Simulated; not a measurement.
## Run report: LaIr$_{2}$Si$_{2}$, single-point calculation

The run: single-point calculation of LaIr$_{2}$Si$_{2}$ (I4/mmm, 5 atoms in the cell). Method and program: DFT, PBE, plane waves, PAW, no spin polarisation.

The structure derives from an entry of the Crystallography Open Database. Figures and captions count atoms from 1; the log counts them from 0 in places.

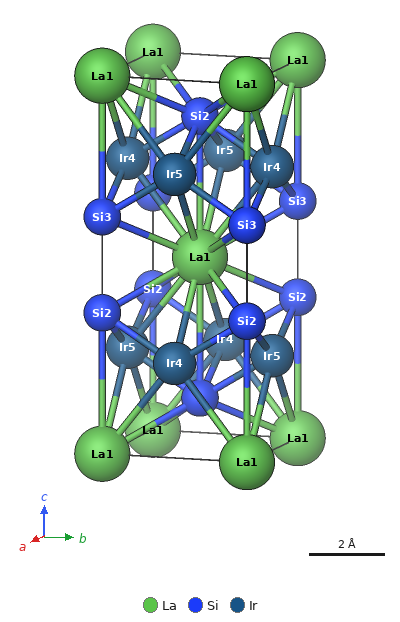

Fig. 1: The structure (ball-and-stick view of the cell 2 times as large as that of the calculation, set on its symmetry axes, seen slightly off an axis; atoms are numbered from 1 in the order of the input).

### Input file
```yaml
crystal:
  lattice:
    - [-2.0711142413, 2.0711142413, 5.1776253553]
    - [2.0711142413, -2.0711142413, 5.1776253553]
    - [2.0711142413, 2.0711142413, -5.1776253553]
  atoms:
    - { symbol: La, position: [0.0, 0.0, 0.0] }
    - { symbol: Si, position: [0.3727927466, 0.3727927466, 0.0] }
    - { symbol: Si, position: [0.6272072534, 0.6272072534, 0.0] }
    - { symbol: Ir, position: [0.75, 0.25, 0.5] }
    - { symbol: Ir, position: [0.25, 0.75, 0.5] }
basis:
  ecutwfc: 420
kpoints:
  mp_grid: { grid: [6, 6, 6] }
  band_path:
    path:
      - [[0.0, 0.0, 0.0], [0.0, 0.0, 0.5], [0.25, 0.25, 0.25], [0.0, 0.5, 0.0], [0.0, 0.0, 0.0], [0.5, 0.5, -0.5], [0.29000248, 0.70999752, -0.29000248]]
      - [[-0.29000248, 0.29000248, 0.29000248], [0.0, 0.0, 0.0]]
      - [[0.0, 0.0, 0.5], [-0.08000495, 0.08000495, 0.5]]
      - [[0.5, 0.5, -0.08000495], [0.5, 0.5, -0.5]]
    npoints: 14
hamiltonian:
  xc: pbe
scf:
  occupations: { method: fermi_dirac, width: 0.15 }
  n_extra_bands: 12
output:
  forces: true
  stress: true
  eigenvalues: true
  populations: true
  dos: { projected: true, de: 0.02, nscf_kmesh: { grid: [9, 9, 9] } }
  bader: true
  write_density: true
  write_potential: true
  elf: true
  volumetric_format: npy
```

Hardware: 1 thread of Intel Xeon (Granite Rapids), 16 GiB of memory available, shared host.

Launch command:
```bash
dft run input.yaml --threads 1 --pin off --max-ram 2560MiB --backend cpu --events-out ev --progress --plain --runs-dir out
```

### Log
```
La: projections on atomic orbitals take those of the free atom [Kr 4d10] 4f0 5s2 5p6 5d1 6s2, of charge +0.00 (hamiltonian.pseudopotentials.projection_atoms); the dataset's partial waves leave at most 1.9e-5 of an orbital's norm unspanned inside its sphere
scf.n_extra_bands = 12 over 27 filled bands (N_el = 53.0): the run solves 39 bands
Engine: dft, x86_64-unknown-linux-gnu
Pseudopotentials: kind: paw
Pseudopotential: La, paw, valence charge 11, recommended cutoff 420 eV (normal), La.paw
Pseudopotential: Si, paw, valence charge 4, recommended cutoff 420 eV (normal), Si.paw
Pseudopotential: Ir, paw, valence charge 17, recommended cutoff 420 eV (normal), Ir.paw
Functional definition: PBE
  parameter kappa = 0.804
  parameter beta = 0.06672455060314922
  exchange = pbe_x(kappa = kappa, mu = beta*pi^2/3)
  correlation = pbe_c(beta = beta)
Crystal: 5 atoms, lattice volume = 88.838 Å³
Basis set: ecut = 420 eV, 1693 PW (Γ), exchange–correlation on 80×80×80 points (8 copies of the dense FFT grid, shifted against one another)
Bands: 39, of which v1, the nominal top of the filled ones, is band 27 counted from 1 (26 counted from 0)
Symmetry: 16 space group operations
Space group: I4/mmm (ITA 139), of the structure as read, at distance tolerance 4.5e-5 Å
k-points: 30 of 216
Non-local potential: La, projectors of the file, l = 0: 3, l = 1: 2, l = 2: 2, l = 3: 3
Non-local potential: Si, projectors of the file, l = 0: 2, l = 1: 2, l = 2: 2
Non-local potential: Ir, projectors of the file, l = 0: 3, l = 1: 2, l = 2: 2, l = 3: 1
PAW form: soft (Blöchl's): semilocal exchange-correlation on the pseudo side does not see the compensation charge
PAW one-centre angular grid: La, 590 points (default); XC on 64 Gauss nodes
PAW one-centre angular grid: Si, 110 points (default); XC on 64 Gauss nodes
PAW one-centre angular grid: Ir, 590 points (default); XC on 64 Gauss nodes
Initial density: superposition of atomic densities (neutral atoms: chi_scale 0, normalization atom), corrected by the library's trained network
Initial wavefunctions: pseudopotential atomic-orbital guess
Functional: x = pbe(κ = 0.804, μ = 0.2195149727645171), c = pbe(β = 0.06672455060314922)
SCF iter   1: F=—  HF=-31397.586893 eV  |F-HF|=—  |Δ(HF+E_count)|=         —  Δρ=2.34e-3  dr2=3.01e-3  ethr=1.77e-3  ⟨swp⟩=5.3  Hψ=4608  notcnv=0
preconditioner: auto → Kerker (q_TF=auto, 2.503 Å⁻¹)  [metal: Δε(μ)=0.007 eV  Ē_g=8.784 eV  σ=0.150 eV  W_gap=0.01  n_scr=32 (ndim 8)  ℏωp=23.3 eV  f_vac=0.000  D(μ)=1.94/eV (n_scr^D=10)]
SCF iter   2: F=—  HF=-31397.587106 eV  |F-HF|=—  |Δ(HF+E_count)|=   2.13e-4  Δρ=1.24e-3  dr2=8.12e-4  ethr=5.68e-6  ⟨swp⟩=2.0  Hψ=2136  notcnv=0
SCF iter   3: F=—  HF=-31397.587286 eV  |F-HF|=—  |Δ(HF+E_count)|=   1.80e-4  Δρ=2.47e-4  dr2=8.70e-5  ethr=1.53e-6  ⟨swp⟩=2.4  Hψ=1619  notcnv=0
SCF iter   4: F=—  HF=-31397.587259 eV  |F-HF|=—  |Δ(HF+E_count)|=   2.73e-5  Δρ=7.08e-5  dr2=9.49e-6  ethr=1.64e-7  ⟨swp⟩=2.1  Hψ=1581  notcnv=0
SCF iter   5: F=—  HF=-31397.587258 eV  |F-HF|=—  |Δ(HF+E_count)|=   1.04e-6  Δρ=1.84e-5  dr2=4.60e-7  ethr=1.79e-8  ⟨swp⟩=2.0  Hψ=1571  notcnv=0
SCF iter   6: F=-31397.587258 eV  HF=-31397.587258 eV  |F-HF|=1.45e-8  |Δ(HF+E_count)|=   4.76e-8  Δρ=4.33e-6  dr2=2.28e-8  ethr=1.89e-10  ⟨swp⟩=8.8  Hψ=7418  notcnv=0
SCF 1 converged in 6 iterations: F = -31397.587258 eV  dr2 = 2.28e-8
  greatest PAW one-centre occupation: 1.000 electrons in one spin orbital (limit 2), on the Ir atom at site 4 (counted from 0), in its partial waves of l = 0
```

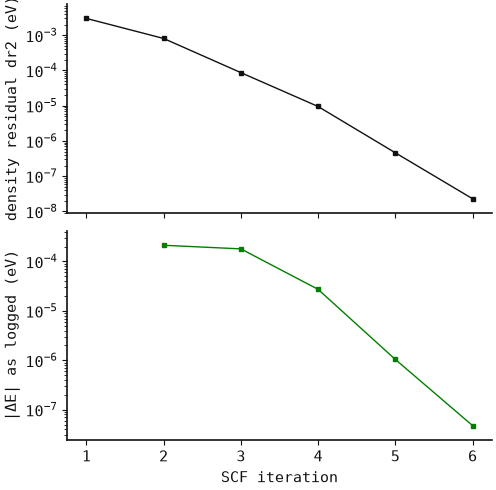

Fig. 2: Convergence of the self-consistent field: density residual dr2 and size of the energy change against the SCF iteration. The residual falls at every step.

```
NSCF: frozen V_eff on 130 k-points
NSCF: frozen V_eff on 75 k-points
SCF converged after 6 iterations
Free energy (F): -31397.587258 eV
Harris-Foulkes:  -31397.587258 eV  (|F-HF|=1.45e-8)
Internal energy: -31397.440675 eV  (E = F + TS)
E sigma→0 (E₀):  -31397.513966 eV
Entropy (-TS):   -0.146583 eV (-29.317 meV/atom)
Fermi energy:    16.082922 eV
--- Per-component energies (eV) ---
  E_band       = -390.792218
  E_kinetic    = 1526.527412
  E_local      = -4336.849217  (includes V_loc(G=0)·N_el)
  E_nonlocal   = 290.379806
  E_hartree    = 1754.441813
  E_xc         = -789.798464
  E_vxc        = -846.819241  (∫ρ·V_xc dr)
  E_paw        = -24889.054043  (= ΣΔE_a)
  E_vpaw       = -532.922975  (= ΣTr[D̂ρ^β])
  E_aug_tail   = 0.000127  (compensation charges beyond the density's cutoff)
  E_ewald      = -4953.088109
  E_smearing   = -0.146583  (= −TS)
  E_closure    = 0.000000  (closes the sum)
  Σ components = -31397.587258   (vs F -31397.587258, Δ=0.00e0)
--- Forces (eV/Å), atoms counted from 1 ---
  atom   1  La    -0.00000000     0.00000000    -0.00000000
  atom   2  Si     0.00000000    -0.00000000     0.00008847
  atom   3  Si     0.00000000    -0.00000000    -0.00008847
  atom   4  Ir     0.00000000     0.00000000     0.00000000
  atom   5  Ir     0.00000000     0.00000000     0.00000000
  max |Σ_I F_I| component: 2.43e-17 eV/Å
--- Stress (GPa, compression-positive) ---
       -0.000600       0.000000      -0.000000
        0.000000      -0.000600      -0.000000
       -0.000000       0.000000      -0.005094
  P = ⅓ Tr σ = -0.0021 GPa (-0.021 kbar)
--- Band table (eV; the first three rows and the last of 30) ---
  k-point 0: bands = ["-76.2780", "-76.2628", "-33.3320", "-33.3320", "-33.1570", "-33.1570", "-33.0764", "-33.0380", "-16.1280", "-0.0154", "0.1467", "0.1467", "4.8419", "7.6212", "9.4185", "10.8503", "11.1586", "11.1586", "13.1086", "13.2549", "13.2549", "13.5325", "14.0720", "14.8747", "14.8749", "14.8749", "15.3620", "16.5345", "17.5455", "17.5455", "18.5058", "18.5275", "18.6453", "18.8027", "18.8027", "19.1889", "20.0179", "20.0179", "20.2050"]
  k-point 1: bands = ["-76.2761", "-76.2647", "-33.3375", "-33.2845", "-33.2068", "-33.1529", "-33.0714", "-33.0426", "-16.1154", "-0.0052", "0.0078", "0.0632", "5.4643", "7.7912", "9.7841", "10.6517", "11.3956", "11.5432", "11.9067", "12.1579", "13.5892", "13.9257", "14.0157", "14.1934", "14.2990", "14.9650", "15.4779", "16.5099", "16.8765", "18.0005", "18.5457", "18.6264", "18.6795", "18.7265", "18.7722", "18.7786", "20.1635", "20.4136", "20.8759"]
  k-point 2: bands = ["-76.2722", "-76.2684", "-33.3485", "-33.3052", "-33.1887", "-33.1445", "-33.0615", "-33.0519", "-16.0906", "-0.1846", "-0.0984", "0.0501", "6.4931", "8.0756", "9.3812", "10.0018", "11.5795", "11.9864", "12.2543", "12.3219", "12.8796", "13.1826", "13.7223", "14.0742", "14.1856", "14.5003", "15.6241", "16.7805", "17.0063", "18.3262", "18.4042", "18.4706", "18.5732", "18.6354", "18.6743", "18.7384", "19.8356", "20.1929", "20.9826"]
  k-point 29: bands = ["-76.2780", "-76.2628", "-33.3320", "-33.3320", "-33.1571", "-33.1571", "-33.0766", "-33.0379", "-16.1238", "-0.1862", "0.1607", "0.1607", "6.0197", "6.4134", "9.9230", "10.8596", "10.8596", "10.8752", "11.8876", "12.5449", "12.9875", "12.9875", "14.9383", "15.7562", "15.7562", "15.8020", "16.5343", "17.6263", "18.0870", "18.2440", "18.3069", "18.3069", "18.6285", "18.7187", "19.0144", "19.0144", "19.6232", "20.0214", "20.0214"]
--- Löwdin populations: 5 sites ---
  site symbol       q [e]
     0     La     10.9983
     1     Si      4.1323
     2     Si      4.1323
     3     Ir     16.6296
     4     Ir     16.6296
  spilling = 0.009018 (of n_electrons = 53.000000)
--- Bader charges: 5 sites ---
  site symbol  charge [e]  shift [e]
     0     La      1.4879     0.0000
     1     Si      0.5362     0.0125
     2     Si      0.5362     0.0125
     3     Ir     -1.2802     0.0125
     4     Ir     -1.2802     0.0125
  estimated error of the sums over rays = 9.9e-4 e
```

### File bader_charges.tsv
```
# site	symbol	x_ang	y_ang	z_ang	partial_charge_e	electrons	volume_ang3	relative_density_drop	shared_charge_e	partial_wave_shift_e
# quadrature_error_electrons = 9.9e-4
0	La	0.0000	0.0000	0.0000	1.48795	55.51205	20.12	-	1.48795	0.00000
1	Si	0.0000	0.0000	3.8604	0.53622	13.46378	13.22	-	0.53622	0.01248
2	Si	0.0000	0.0000	6.4949	0.53618	13.46382	13.22	-	0.53618	0.01248
3	Ir	0.0000	2.0711	2.5888	-1.28017	78.28017	21.14	-	-1.28017	0.01248
4	Ir	2.0711	0.0000	2.5888	-1.28018	78.28018	21.14	-	-1.28018	0.01248
```

### Results in brief

| quantity | value |
| --- | --- |
| outcome | converged |
| space group (tolerance 0.01 Å) | I4/mmm (139) |
| electrons treated | 53 |
| free energy | −31397.5873 eV |
| Fermi energy | 16.083 eV |
| gap on the k-point mesh | none (metallic) |
| pressure | 0.00 GPa |
| largest force (length of the vector) | under 0.001 eV/Å |
| wall time | 53 s |
| peak memory | 0.59 GiB |

These settings are looser than, or depart from, a standard set-up, so the numbers are not reference values for this system. Results for this metal are sensitive to the k-point mesh. Spin–orbit coupling is left out, which matters for Ir.
